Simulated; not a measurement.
# Bands of Si along high-symmetry lines under strain

Si (space group Fd3̄m, No. 227); a = 5.427 Å. Calculated with the LDA functional (a plane-wave cutoff of 420 eV and 6 × 6 × 6 k-points). Changes of the cell edges count from the unstrained cell. Each panel has its zero at its own valence-band top.

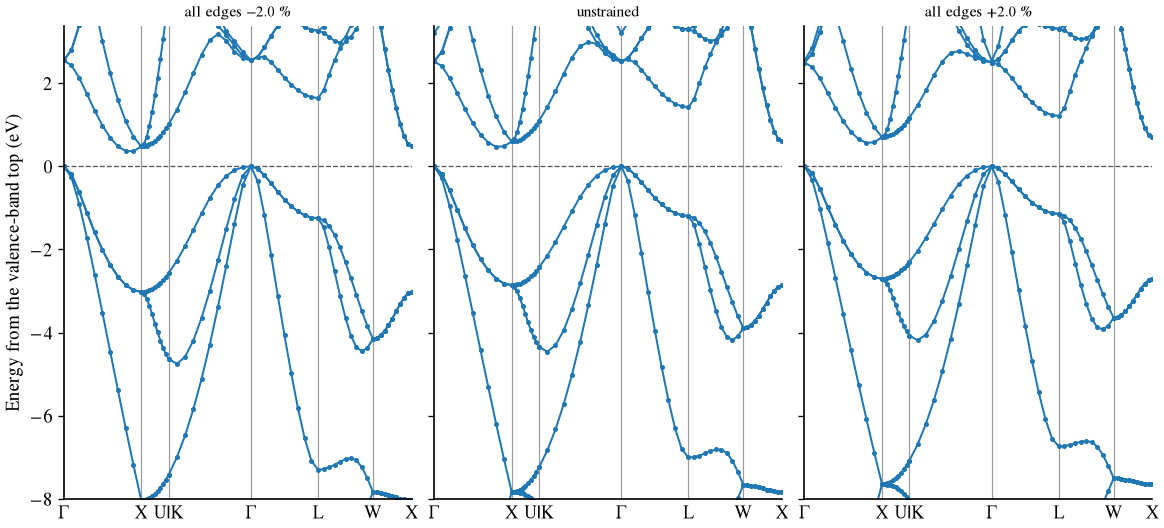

| cell | gap on the path (eV) | smallest vertical gap (eV) | valence top | conduction bottom |
| --- | --- | --- | --- | --- |
| all edges −2.0 % | 0.36 | 2.55 | Γ | between X and Γ (about 10 % of the way from X) |
| unstrained | 0.47 | 2.52 | Γ | between X and Γ (about 20 % of the way from X) |
| all edges +2.0 % | 0.56 | 2.36 | Γ | between X and Γ (about 20 % of the way from X) |

The gap on this path is largest at all edges +2.0 %, 0.56 eV, and smallest at all edges −2.0 %, 0.36 eV. LDA as a rule gives too small a gap, so the measured one is probably larger.

The crystal structure behind this run, an ordinary form of Si, was measured under non-ambient conditions.

Measured cost of the runs behind these results (SCF and bands, LDA, Si, 2 atoms, k-mesh 6×6×6, cutoff 420 eV): 3 runs, 0.66 to 0.77 s each, on 14 threads of Arm Neoverse V2, shared host.
